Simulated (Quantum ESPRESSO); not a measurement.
# BP (F-43m): modes at Γ and the response to a field

Aim: the zone-centre modes of BP (F-43m).

Calculated with Quantum ESPRESSO 7.5; DFT LDA, scalar-relativistic, plane waves, PseudoDojo norm-conserving pseudopotentials.

**What experiment says.**

For BP, zinc blende (metal-flux-grown single crystal, 100 K), “Thermal expansion coefficients of high thermal conducting BAs and BP materials” (2019, arxiv:1906.04101) gives, by single-crystal XRD (Mo K-alpha): lattice constant a (cubic a at 100 K) 4.5383 ± 0.0008 Å.

“Boron phosphide under pressure: in situ study by Raman scattering and X-ray diffraction” (2015, arxiv:1505.05714) reports for BP, zinc blende, by Raman scattering, 514.5 nm, backscattering (synthetic BP; powder or crystal not specified, 300 K): Raman mode (TO at Gamma (T2), ambient spectrum) 794 cm⁻¹ [very weak band; the pressure fit in the same paper quotes about 797 cm-1].

**1. Starting point**

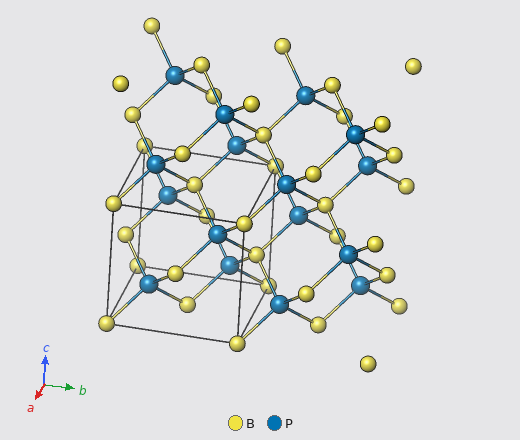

The cell as given, from a free direction (boron yellow, phosphorus blue). 1×2×2 cells are drawn. This picture shows the conventional cell, with its axes. Bonds to atoms that aren't drawn are left out. Some periodic images of atoms are drawn too.

**2. A first look**

A cheap run with smearing and empty bands tells whether the crystal has a gap, which decides between fixed occupations and smearing later on.

probe.in reads:

```
&control
   calculation = 'scf'
   prefix = 'x'
   outdir = './tmp'
   pseudo_dir = './pseudo'
   tprnfor = .true.
   tstress = .true.
   verbosity = 'high'
/
&system
   ibrav = 0
   nat = 2
   ntyp = 2
   ecutwfc = 84.0
   occupations = 'smearing'
   smearing = 'gaussian'
   degauss = 0.01
/
&electrons
   conv_thr = 1.0d-07
   mixing_beta = 0.7
   electron_maxstep = 100
/
ATOMIC_SPECIES
 B      10.8100  B.upf
 P      30.9738  P.upf
CELL_PARAMETERS angstrom
    -2.269000000    0.000000000    2.269000000
     0.000000000    2.269000000    2.269000000
    -2.269000000    2.269000000    0.000000000
ATOMIC_POSITIONS crystal
 B      0.000000000   0.000000000   0.000000000
 P      0.250000000   0.250000000   0.250000000
K_POINTS automatic
 6 6 6 0 0 0
```

Run with:

```console
$ OMP_NUM_THREADS=1 mpirun -n 4 pw.x -nk 4 -in probe.in > probe.out
```

What it wrote:

```text
[banners, grids, parts of the stress and lines that vanish by symmetry left out]
Program PWSCF v.7.5
     Message from routine setup:
     using ibrav=0 with symmetry is DISCOURAGED, use correct ibrav instead
[...]
kinetic-energy cutoff     =      84.0000  Ry
     charge density cutoff     =     336.0000  Ry
     scf convergence threshold =      1.0E-07
[...]
Exchange-correlation= SLA  PW   NOGX NOGC
                           (   1   4   0   0   0   0   0)
[...]
24 Sym. Ops. (no inversion) found
[...]
(     0          1          0      )
                  (     0          0          1      )
[...]
(  0.0000000  1.0000000  0.0000000 )
                  ( -0.0000000 -0.0000000  1.0000000 )
[...]
(     1          0         -1      )
                  (     0          0         -1      )
[...]
(  0.0000000  1.0000000  0.0000000 )
[...]
(    -1          0          1      )
                  (    -1          0          0      )
[...]
( -0.0000000 -0.0000000  1.0000000 )
                  (  0.0000000 -1.0000000 -0.0000000 )
[...]
number of k points=    16  Gaussian smearing, width (Ry)=  0.0100
[...]
End of self-consistent calculation
[...]
the Fermi energy is     9.6463 ev
!    total energy              =     -19.88983981 Ry
[...]
convergence has been achieved in   6 iterations
[...]
atom    1 type  1   force =     0.00000000   -0.00000000    0.00000000
     atom    2 type  2   force =    -0.00000000    0.00000000   -0.00000000
[...]
Total force =     0.000000     Total SCF correction =     0.000000
[...]
total   stress  (Ry/bohr**3)                   (kbar)     P=      -54.31
[...]
XML data file, charge density, pseudopotentials, collected wavefunctions

   JOB DONE.
```

It took 1.7 s on 4 MPI ranks of Arm Neoverse V1, shared host.

This step gave:

- volume per atom: 11.68 Å³
- pressure: -5.431 GPa
- gap on the k-mesh: 1.315 eV

A gap of 1.3 eV opens on this mesh, so the crystal is taken as an insulator; the start stands at -5.4 GPa.

**3. Relaxing the cell and atoms**

The relaxation runs at a cutoff a fifth above that of the response, since stress converges more slowly with the basis than frequencies do. Forces and stress are brought to rest with tight thresholds.

relax.in reads:

```
&control
   calculation = 'vc-relax'
   prefix = 'x'
   outdir = './tmp'
   pseudo_dir = './pseudo'
   tprnfor = .true.
   tstress = .true.
   forc_conv_thr = 2.0d-05
   etot_conv_thr = 1.0d-07
   nstep = 40
/
&system
   ibrav = 0
   nat = 2
   ntyp = 2
   ecutwfc = 101
   occupations = 'fixed'
   nbnd = 6
/
&electrons
   conv_thr = 1.0d-11
   mixing_beta = 0.7
   electron_maxstep = 100
/
&ions
/
&cell
   press_conv_thr = 0.2
/
ATOMIC_SPECIES
 B      10.8100  B.upf
 P      30.9738  P.upf
CELL_PARAMETERS angstrom
    -2.269000000    0.000000000    2.269000000
     0.000000000    2.269000000    2.269000000
    -2.269000000    2.269000000    0.000000000
ATOMIC_POSITIONS crystal
 B      0.000000000   0.000000000   0.000000000
 P      0.250000000   0.250000000   0.250000000
K_POINTS automatic
 10 10 10 0 0 0
```

Run with:

```console
$ OMP_NUM_THREADS=1 mpirun -n 4 pw.x -nk 4 -in relax.in > relax.out
```

What it wrote:

```text
[banners, grids, parts of the stress and lines that vanish by symmetry left out]
[banner, memory and clock lines left out]
Program PWSCF v.7.5

[...]
kinetic-energy cutoff     =     101.0000  Ry
     charge density cutoff     =     404.0000  Ry
     scf convergence threshold =      1.0E-11
[...]
energy convergence thresh.=      1.0E-07
     force convergence thresh. =      2.0E-05
     press convergence thresh. =      2.0E-01
     Exchange-correlation= SLA  PW   NOGX NOGC
                           (   1   4   0   0   0   0   0)
[...]
24 Sym. Ops. (no inversion) found
[...]
number of k points=    47
[...]
End of self-consistent calculation
[...]
highest occupied, lowest unoccupied level (ev):     9.0220   10.2231
!    total energy              =     -19.89112472 Ry
[...]
convergence has been achieved in  10 iterations
[...]
atom    1 type  1   force =    -0.00000000    0.00000000   -0.00000000
     atom    2 type  2   force =     0.00000000   -0.00000000    0.00000000
     Total force =     0.000000     Total SCF correction =     0.000000
[...]
total   stress  (Ry/bohr**3)                   (kbar)     P=      -55.50
[...]
number of bfgs steps    =   0
[...]
CELL_PARAMETERS (angstrom)
[...]
ATOMIC_POSITIONS (crystal)
B               -0.0000000000       -0.0000000000        0.0000000000
P                0.2500000000        0.2500000000        0.2500000000
[...]
New effective cutoffs (rho, wfc):  409.23  102.91
[...]
End of self-consistent calculation
[...]
highest occupied, lowest unoccupied level (ev):     9.4088   10.5781
!    total energy              =     -19.89211472 Ry
[...]
convergence has been achieved in   7 iterations
[...]
atom    1 type  1   force =    -0.00000000   -0.00000000    0.00000000
     atom    2 type  2   force =     0.00000000    0.00000000   -0.00000000
     Total force =     0.000000     Total SCF correction =     0.000000
[...]
total   stress  (Ry/bohr**3)                   (kbar)     P=       -9.35
[...]
number of bfgs steps    =   1
[...]
CELL_PARAMETERS (angstrom)
[...]
ATOMIC_POSITIONS (crystal)
B                0.0000000000       -0.0000000000        0.0000000000
P                0.2500000000        0.2500000000        0.2500000000
[...]
New effective cutoffs (rho, wfc):  410.78  103.30
[...]
End of self-consistent calculation
[...]
highest occupied, lowest unoccupied level (ev):     9.4868   10.6497
!    total energy              =     -19.89214105 Ry
[...]
convergence has been achieved in   9 iterations
[...]
atom    1 type  1   force =     0.00000000    0.00000000   -0.00000000
     atom    2 type  2   force =    -0.00000000   -0.00000000    0.00000000
     Total force =     0.000000     Total SCF correction =     0.000000
[...]
total   stress  (Ry/bohr**3)                   (kbar)     P=        0.45
[...]
number of bfgs steps    =   2
[...]
CELL_PARAMETERS (angstrom)
[...]
ATOMIC_POSITIONS (crystal)
B               -0.0000000000       -0.0000000000        0.0000000000
P                0.2500000000        0.2500000000        0.2500000000
[...]
New effective cutoffs (rho, wfc):  410.71  103.29
[...]
End of self-consistent calculation
[...]
highest occupied, lowest unoccupied level (ev):     9.4832   10.6464
!    total energy              =     -19.89214111 Ry
[...]
convergence has been achieved in   6 iterations
[...]
atom    1 type  1   force =     0.00000000    0.00000000    0.00000000
     atom    2 type  2   force =    -0.00000000    0.00000000   -0.00000000
     Total force =     0.000000     Total SCF correction =     0.000000
[...]
total   stress  (Ry/bohr**3)                   (kbar)     P=       -0.00
[...]
bfgs converged in   4 scf cycles and   3 bfgs steps
[...]
End of BFGS Geometry Optimization
     Final enthalpy           =     -19.8921411072 Ry
     File ./tmp/x.bfgs deleted, as requested
[...]
CELL_PARAMETERS (angstrom)
[...]
ATOMIC_POSITIONS (crystal)
B               -0.0000000000       -0.0000000000        0.0000000000
P                0.2500000000        0.2500000000        0.2500000000
[...]
Final scf calculation at the relaxed structure.
[...]
kinetic-energy cutoff     =     101.0000  Ry
     charge density cutoff     =     404.0000  Ry
     scf convergence threshold =      1.0E-13
[...]
press convergence thresh. =      2.0E-01
     Exchange-correlation= SLA  PW   NOGX NOGC
                           (   1   4   0   0   0   0   0)
[...]
24 Sym. Ops. (no inversion) found
[...]
number of k points=    47
[...]
c_bands:  1 eigenvalues not converged
     c_bands:  1 eigenvalues not converged
     c_bands:  1 eigenvalues not converged
     c_bands:  1 eigenvalues not converged
     c_bands:  1 eigenvalues not converged
[...]
End of self-consistent calculation
[...]
highest occupied, lowest unoccupied level (ev):     9.4832   10.6464
!    total energy              =     -19.89213972 Ry
[...]
convergence has been achieved in  10 iterations
[...]
atom    1 type  1   force =     0.00000000    0.00000000   -0.00000000
     atom    2 type  2   force =     0.00000000   -0.00000000   -0.00000000
     Total force =     0.000000     Total SCF correction =     0.000000
[...]
total   stress  (Ry/bohr**3)                   (kbar)     P=       -0.01
[...]
XML data file, charge density, pseudopotentials, collected wavefunctions
```

Elapsed: 18 s, on 4 MPI ranks.

The steps of the relaxation:

| step | energy less that of the first step (eV) | largest force (eV/Å) | pressure (GPa) | volume (Å³) |
| --- | --- | --- | --- | --- |
| 1 | 0.0000 | 0.0000 | -5.55 | 23.36 |
| 2 | -0.0135 | 0.0000 | -0.93 | 22.71 |
| 3 | -0.0138 | 0.0000 | 0.04 | 22.58 |
| 4 | -0.0138 | 0.0000 | 0.00 | 22.59 |
| 5 | -0.0138 | 0.0000 | 0.00 | 22.59 |

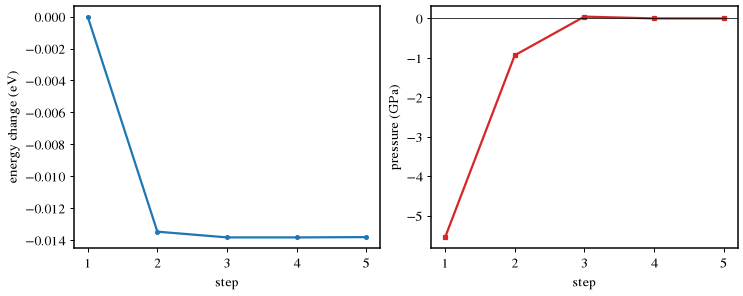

Energy and pressure along the relaxation.

| conventional cell, symmetrised | before | after | change |
| --- | --- | --- | --- |
| a (Å) | 4.538 | 4.487 | -1.1 % |
| b (Å) | 4.538 | 4.487 | -1.1 % |
| c (Å) | 4.538 | 4.487 | -1.1 % |
| volume (Å³/atom) | 11.68 | 11.29 | -3.3 % |

Final coordinates:

```
B P
1.0
    -2.24355    0.00000    2.24355
     0.00000    2.24355    2.24355
    -2.24355    2.24355    0.00000
B P
1 1
Direct
  0.00000 0.00000 0.00000
  0.25000 0.25000 0.25000
```

The last row of the table of steps is pw.x's closing run on a basis chosen anew for the final cell, so its energy can jump.

Numbers from this step:

```
volume per atom   : 11.29 Å³
pressure          : -0.001 GPa
gap on the k-mesh : 1.163 eV
```

The volume changes by -3.3 % from the cell with which this run began.

**4. Self-consistent run for the response**

The response is built on this ground state, so it is converged far tighter than an energy would need. With a gap, occupations are fixed, which also allows the response to an electric field.

scf.in reads:

```
&control
   calculation = 'scf'
   prefix = 'x'
   outdir = './tmp'
   pseudo_dir = './pseudo'
   tprnfor = .true.
   tstress = .true.
/
&system
   ibrav = 0
   nat = 2
   ntyp = 2
   ecutwfc = 84.0
   occupations = 'fixed'
   nbnd = 6
/
&electrons
   conv_thr = 1.0d-12
   mixing_beta = 0.7
   electron_maxstep = 100
/
ATOMIC_SPECIES
 B      10.8100  B.upf
 P      30.9738  P.upf
CELL_PARAMETERS angstrom
    -2.243553682    0.000000000    2.243553682
     0.000000000    2.243553682    2.243553682
    -2.243553682    2.243553682    0.000000000
ATOMIC_POSITIONS crystal
 B      0.000000000   0.000000000   0.000000000
 P      0.250000000   0.250000000   0.250000000
K_POINTS automatic
 12 12 12 0 0 0
```

Run with:

```console
$ OMP_NUM_THREADS=1 mpirun -n 4 pw.x -nk 4 -in scf.in > scf.out
```

What it wrote:

```text
[banners, grids, parts of the stress and lines that vanish by symmetry left out]
[banner, memory and clock lines left out]
Program PWSCF v.7.5

[...]
kinetic-energy cutoff     =      84.0000  Ry
     charge density cutoff     =     336.0000  Ry
     scf convergence threshold =      1.0E-12
[...]
Exchange-correlation= SLA  PW   NOGX NOGC
                           (   1   4   0   0   0   0   0)
[...]
24 Sym. Ops. (no inversion) found
[...]
number of k points=    72
[...]
c_bands:  1 eigenvalues not converged
[...]
End of self-consistent calculation
[...]
highest occupied, lowest unoccupied level (ev):     9.4831   10.6405
!    total energy              =     -19.89214088 Ry
[...]
convergence has been achieved in  10 iterations
[...]
atom    1 type  1   force =    -0.00000000   -0.00000000    0.00000000
     atom    2 type  2   force =     0.00000000    0.00000000   -0.00000000
     Total force =     0.000000     Total SCF correction =     0.000000
[...]
total   stress  (Ry/bohr**3)                   (kbar)     P=       -0.10
[...]
XML data file, charge density, pseudopotentials, collected wavefunctions
```

Wall time 5.6 s (4 MPI ranks).

Read from the output:

| Property | Result |
| --- | --- |
| pressure | -0.01 GPa |
| gap on the k-mesh | 1.157 eV |

The cell stands at -0.01 GPa, close enough for phonons.

(Continued in part 2 of 2.)

[Host names and launcher messages were left out of these logs when they were recorded.]

[Logs are printed without paths, hosts, clocks, repeated set-up lines and the standing remarks that a program may print on its own settings, such as how far it seeks lower states.]

[Hosts, paths, dates, database ids (printed as entryN), source tags and the programs' standing remarks are cut or masked in the printed files.]
